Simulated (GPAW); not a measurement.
# Momentum dependence of losses in PbSe

Clausthalite (PbSe), space group Fm3̄m (No. 225); a = 6.121 Å. GPAW computed the loss function with PBE in the random-phase approximation, with local fields, on 10 × 10 × 10 k-points and with Lorentzian lines of 0.20 eV full width. Each curve belongs to one momentum that the fast electron hands over, and is widened by a Gaussian of 0.8 eV, much as a spectrometer would do.

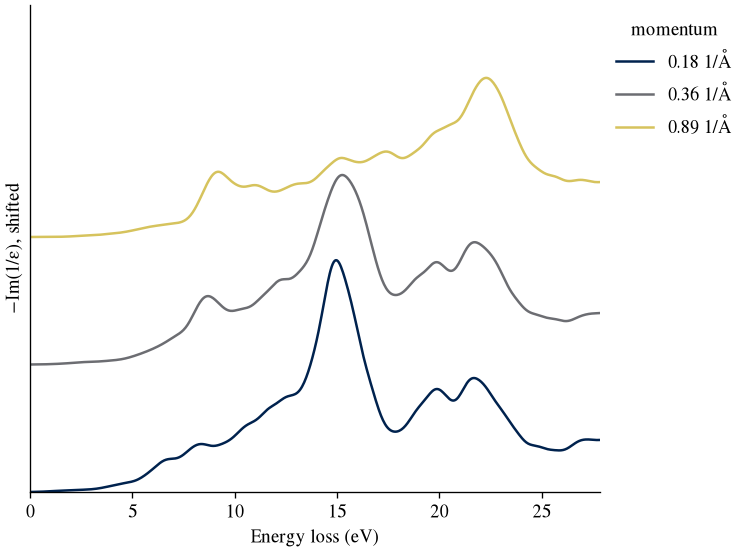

| momentum (1/Å) | highest point (eV) | its height |
| --- | --- | --- |
| 0.18 | 15.0 | 2.31 |
| 0.36 | 15.2 | 1.89 |
| 0.89 | 22.3 | 1.59 |

The highest point moves up with momentum, from 15.0 to 22.3 eV. Such a step can come from weight that passes from one maximum to another, rather than from one excitation that shifts. The momentum points along a body diagonal of the cube.

Small ripples in the curves can come from the mesh.

Wall times in the study that this comes from, which may hold more runs than are used here (GPAW, PBE, PbSe, 2 atoms, cutoff 500 eV), all on 1 thread of Arm Neoverse V1, shared host:

| run | k-mesh | local-field cutoff | wall time |
| --- | --- | --- | --- |
| SCF | 6×6×6 | – | 7.4 s |
| states at fixed density | 10×10×10 | – | 1.8 min |
| loss spectrum | 10×10×10 | 60 eV | 52 s |

Each time is that of one step. Some steps read the files of earlier runs, which need not all be listed here.
